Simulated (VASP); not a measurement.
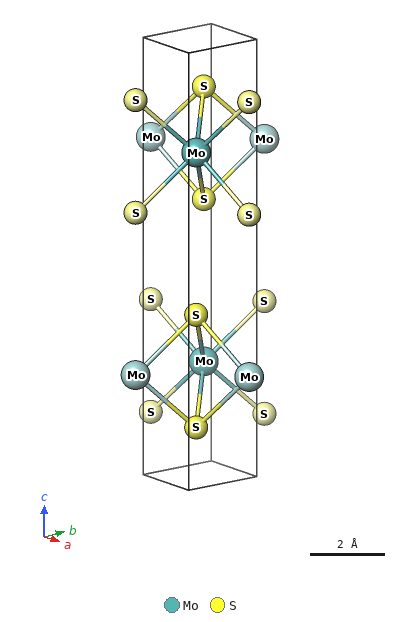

*The starting structure (ball-and-stick view of the cell of the calculation, seen slightly off an axis; neighbours outside the cell are drawn fainter).*

Run report: MoS$_{2}$, geometry relaxation (part 1 of 2)

MoS$_{2}$ (P6₃/mmc, 6 atoms in the cell), computed with Kohn-Sham DFT of a periodic cell, LDA, VASP PAW LDA potentials, recommended, no spin polarisation (VASP 6.6.1).

The structure derives from an entry of the Crystallography Open Database.

### INCAR
```
SYSTEM = MoS2
PREC = Accurate
ENCUT = 520
EDIFF = 1E-7
ISMEAR = 0
SIGMA = 0.05
LREAL = .FALSE.
LASPH = .TRUE.
NELM = 100
ALGO = Normal
ISIF = 2
LWAVE = .FALSE.
LCHARG = .FALSE.
IBRION = 2
NSW = 40
EDIFFG = -0.005
KPAR = 2
```

### KPOINTS
```
regular mesh
0
G
  12 12 3
  0 0 0
```

### POSCAR
```
MoS2                                    
1.0
    3.1235294478      0.0000000000      0.0000000000
   -1.5617647239      2.7050558512      0.0000000000
    0.0000000000     -0.0000000000     12.0719341416
  Mo              S             
     2     4
Direct
     0.3333333332999970    0.6666666667000030    0.2500000000000000
     0.6666666667000030    0.3333333332999970    0.7500000000000000
     0.3333333332999970    0.6666666667000030    0.6212351163103209
     0.6666666667000030    0.3333333332999970    0.1212351163103210
     0.3333333332999970    0.6666666667000030    0.8787648836896791
     0.6666666667000030    0.3333333332999970    0.3787648836896790
```

Run on 2 threads of Intel Xeon @ 2.90GHz (Ice Lake), 360 GiB of memory available, shared host.

Launched with:
```bash
cat potpaw_LDA.64/Mo_sv/POTCAR potpaw_LDA.64/S/POTCAR > POTCAR
mpirun -np 2 vasp_std > vasp.out
```

### OSZICAR
```
N       E                     dE             d eps       ncg     rms          rms(c)
DAV:   1     0.487612611478E+03    0.48761E+03   -0.29460E+04  2596   0.161E+03
DAV:   2    -0.194015860094E+02   -0.50701E+03   -0.49597E+03  2710   0.425E+02
DAV:   3    -0.511300196890E+02   -0.31728E+02   -0.31447E+02  3068   0.894E+01
DAV:   4    -0.517982600631E+02   -0.66824E+00   -0.66672E+00  2835   0.131E+01
DAV:   5    -0.518145805033E+02   -0.16320E-01   -0.16315E-01  3017   0.196E+00    0.374E+01
DAV:   6    -0.496462207906E+02    0.21684E+01   -0.19797E+01  2733   0.257E+01    0.127E+01
DAV:   7    -0.492668942629E+02    0.37933E+00   -0.83052E+00  2727   0.159E+01    0.889E+00
DAV:   8    -0.489579210956E+02    0.30897E+00   -0.14232E+00  2949   0.700E+00    0.273E+00
DAV:   9    -0.489666717668E+02   -0.87507E-02   -0.13007E-01  3167   0.168E+00    0.116E+00
DAV:  10    -0.489584125465E+02    0.82592E-02   -0.52705E-02  2825   0.136E+00    0.224E-01
DAV:  11    -0.489584017528E+02    0.10794E-04   -0.24160E-03  2930   0.276E-01    0.133E-01
DAV:  12    -0.489583800063E+02    0.21746E-04   -0.17992E-04  2769   0.669E-02    0.715E-02
DAV:  13    -0.489583606213E+02    0.19385E-04   -0.18451E-04  3071   0.744E-02    0.193E-02
DAV:  14    -0.489583596776E+02    0.94366E-06   -0.21411E-05  2881   0.292E-02    0.114E-02
DAV:  15    -0.489583594232E+02    0.25440E-06   -0.11377E-06  2926   0.663E-03    0.318E-03
DAV:  16    -0.489583593150E+02    0.10823E-06   -0.78407E-07  2571   0.507E-03    0.756E-04
DAV:  17    -0.489583593166E+02   -0.15889E-08   -0.28779E-08  1906   0.125E-03
   1 F= -.48958359E+02 E0= -.48958359E+02  d E =-.489584E+02
```

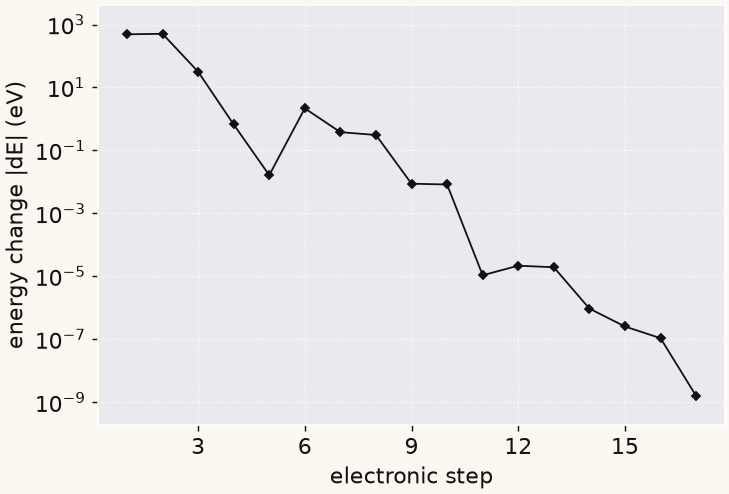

*Convergence of the self-consistent field: energy change |dE| against the electronic step.*

It takes 17 electronic steps. The density is held fixed in the first few steps, and dE rises again when its update begins.

### Parts of OUTCAR
```
SYSTEM = MoS2
   PREC = Accurate
   ENCUT = 520
   EDIFF = 1E-7
   ISMEAR = 0
   LREAL = .FALSE.
   LASPH = .TRUE.
   NELM = 100
   ISIF = 2
   IBRION = 2
   NSW = 40
   EDIFFG = -0.005

 ion  position               nearest neighbor table
   1  0.333  0.667  0.250-   4 2.38   6 2.38   4 2.38   6 2.38   4 2.38   6 2.38
   2  0.667  0.333  0.750-   3 2.38   5 2.38   3 2.38   5 2.38   3 2.38   5 2.38
   3  0.333  0.667  0.621-   2 2.38   2 2.38   2 2.38
   4  0.667  0.333  0.121-   1 2.38   1 2.38   1 2.38
   5  0.333  0.667  0.879-   2 2.38   2 2.38   2 2.38
   6  0.667  0.333  0.379-   1 2.38   1 2.38   1 2.38

  LATTYP: Found a hexagonal cell.
 ALAT       =     3.1235294478
 C/A-ratio  =     3.8648376279

  Lattice vectors:

 A1 = (   3.1235294478,   0.0000000000,   0.0000000000)
 A2 = (  -1.5617647239,   2.7050558512,   0.0000000000)
 A3 = (   0.0000000000,   0.0000000000,  12.0719341416)

Analysis of symmetry for initial positions (statically):
=====================================================================
 Subroutine PRICEL returns:
 Original cell was already a primitive cell.

 Routine SETGRP: Setting up the symmetry group for a
 hexagonal supercell.

 Subroutine GETGRP returns: Found 24 space group operations
 (whereof 12 operations were pure point group operations)
 out of a pool of 24 trial point group operations.

The static configuration has the point symmetry D_3d.
 The point group associated with its full space group is D_6h.

Analysis of symmetry for dynamics (positions and initial velocities):
=====================================================================
 Subroutine PRICEL returns:
 Original cell was already a primitive cell.

 Routine SETGRP: Setting up the symmetry group for a
 hexagonal supercell.

 Subroutine GETGRP returns: Found 24 space group operations
 (whereof 12 operations were pure point group operations)
 out of a pool of 24 trial point group operations.

The dynamic configuration has the point symmetry D_3d.
 The point group associated with its full space group is D_6h.

 Subroutine INISYM returns: Found 24 space group operations
 (whereof 12 operations are pure point group operations),
 and found     1 'primitive' translations

----------------------------------------------------------------------------------------

                                     Primitive cell

  volume of cell :     101.9997

  direct lattice vectors                    reciprocal lattice vectors
     3.123529448  0.000000000  0.000000000     0.320150655  0.184839067  0.000000000
    -1.561764724  2.705055851  0.000000000     0.000000000  0.369678134  0.000000000
     0.000000000  0.000000000 12.071934142     0.000000000  0.000000000  0.082836767

  length of vectors
     3.123529448  3.123529448 12.071934142     0.369678134  0.369678134  0.082836767

  position of ions in fractional coordinates (direct lattice)
     0.333333333  0.666666667  0.250000000
     0.666666667  0.333333333  0.750000000
     0.333333333  0.666666667  0.621235116
     0.666666667  0.333333333  0.121235116
     0.333333333  0.666666667  0.878764884
     0.666666667  0.333333333  0.378764884

  ion indices of the primitive-cell ions
   primitive index   ion index
                 1           1
                 2           2
                 3           3
                 4           4
                 5           5
                 6           6

----------------------------------------------------------------------------------------

 KPOINTS: regular mesh

Automatic generation of k-mesh.
 Grid dimensions read from file:
 generate k-points for:   12   12    3

 Generating k-lattice:

  Cartesian coordinates                     Fractional coordinates (reciprocal lattice)
     0.026679221  0.015403256  0.000000000     0.083333333  0.000000000  0.000000000
     0.000000000  0.030806511  0.000000000     0.000000000  0.083333333  0.000000000
     0.000000000  0.000000000  0.027612256     0.000000000  0.000000000  0.333333333

  Length of vectors
     0.030806511  0.030806511  0.027612256

  Shift w.r.t. Gamma in fractional coordinates (k-lattice)
     0.000000000  0.000000000  0.000000000

 Subroutine IBZKPT returns following result:
 ===========================================

 Found     38 irreducible k-points:

 Following reciprocal coordinates:
            Coordinates               Weight
  0.000000  0.000000  0.000000      1.000000
  0.083333  0.000000  0.000000      6.000000
  0.166667  0.000000  0.000000      6.000000
  0.250000  0.000000  0.000000      6.000000
  0.333333  0.000000  0.000000      6.000000
  0.416667  0.000000  0.000000      6.000000
  0.500000  0.000000  0.000000      3.000000
  0.083333  0.083333  0.000000      6.000000
  0.166667  0.083333  0.000000     12.000000
  0.250000  0.083333  0.000000     12.000000
  0.333333  0.083333  0.000000     12.000000
  0.416667  0.083333  0.000000     12.000000
  0.166667  0.166667  0.000000      6.000000
  0.250000  0.166667  0.000000     12.000000
  0.333333  0.166667  0.000000     12.000000
  0.416667  0.166667  0.000000      6.000000
  0.250000  0.250000  0.000000      6.000000
  0.333333  0.250000  0.000000     12.000000
  0.333333  0.333333  0.000000      2.000000
  0.000000  0.000000  0.333333      2.000000
  0.083333  0.000000  0.333333     12.000000
  0.166667  0.000000  0.333333     12.000000
  0.250000  0.000000  0.333333     12.000000
  0.333333  0.000000  0.333333     12.000000
 [... further k-points ...]
   k-points           NKPTS =     38   k-points in BZ     NKDIM =     38   number of bands    NBANDS=     31
   number of dos      NEDOS =    301   number of ions     NIONS =      6
   total plane-waves  NPLWV =  51840
   dimension x,y,z NGX =    24 NGY =   24 NGZ =   90
   dimension x,y,z NGXF=    48 NGYF=   48 NGZF=  180
   ions per type =               2   4
   NGX,Y,Z   is equivalent  to a cutoff of  12.77, 12.77, 12.39 a.u.
   NGXF,Y,Z  is equivalent  to a cutoff of  25.55, 25.55, 24.79 a.u.
 SYSTEM =  MoS2
   PREC   = accura    normal or accurate (medium, high low for compatibility)
   ISTART =      0    job   : 0-new  1-cont  2-samecut
   ICHARG =      2    charge: 1-file 2-atom 10-const
   ISPIN  =      1    spin polarized calculation?
   LNONCOLLINEAR =      F non collinear calculations
   LSORBIT =      F    spin-orbit coupling
   LASPH  =      T    aspherical Exc in radial PAW
   ENCUT  =  520.0 eV  38.22 Ry    6.18 a.u.   5.81  5.81 22.45*2*pi/ulx,y,z
   NELM   =    100;   NELMIN=  2; NELMDL= -5     # of ELM steps
   EDIFF  = 0.1E-06   stopping-criterion for ELM
   LREAL  =      F    real-space projection
   EDIFFG = -.5E-02   stopping-criterion for IOM
   NSW    =     40    number of steps for IOM
   IBRION =      2    ionic relax: 0-MD 1-quasi-New 2-CG
   NFREE  =      1    steps in history (QN), initial steepest desc. (CG)
   ISIF   =      2    stress and relaxation
   ISYM   =      2    0-nonsym 1-usesym 2-fastsym
   POTIM  = 0.5000    time-step for ionic-motion
   TEBEG  =    0.0;   TEEND  =   0.0 temperature during run
   PSTRESS=    0.0 pullay stress
   NELECT =      52.0000    total number of electrons
   NUPDOWN=      -1.0000    fix difference up-down
   EMIN   =  10.00;   EMAX   =-10.00  energy-range for DOS
   EFERMI =   0.00;   METHOD = LEGACY
   ISMEAR =     0;   SIGMA  =   0.05  broadening in eV -4-tet -1-fermi 0-gaus
   EFERMI_NEDOS =   21; number of points for ismear=-14 and -15
   IALGO  =     38    algorithm
   IMIX   =      4    mixing-type and parameters
     AMIX     =   0.40;   BMIX     =  1.00
     AMIX_MAG =   1.60;   BMIX_MAG =  1.00
  volume/ion in A,a.u.               =      17.00       114.72
  Fermi-wavevector in a.u.,A,eV,Ry     =   1.307805  2.471393 23.270783  1.710354
  Thomas-Fermi vector in A             =   2.438515
   LORBIT       =      0    0 simple, 1 ext, 2 COOP (PROOUT), +10 PAW based schemes
   GGA     = CA    functional components
   LHFCALC =     F    Hartree Fock is set to
   AEXX    =    0.0000 exact exchange contribution
   IVDW    =     0    specifies the selected vdW correction
   LEPSILON=     F    determine dielectric tensor
   LRPA    =     F    only Hartree local field effects (RPA)
 conjugate gradient relaxation of ions
 non-spin polarized calculation
 Gauss-broadening in eV      SIGMA  =   0.05
  energy-cutoff  :      520.00
  volume of cell :      102.00
 maximum number of plane-waves:      2766
 NGX is ok and might be reduce to    24
   NGX = 11   NGY = 11   NGZ = 45

 number of electron      52.0000005 magnetization
```

Run time: the LDA relaxation behind this (6 atoms in its input) took 84 s (wall time) on 2 MPI ranks of Intel Xeon Platinum 8375C (Ice Lake). The machine was shared with other jobs, which can slow a run.
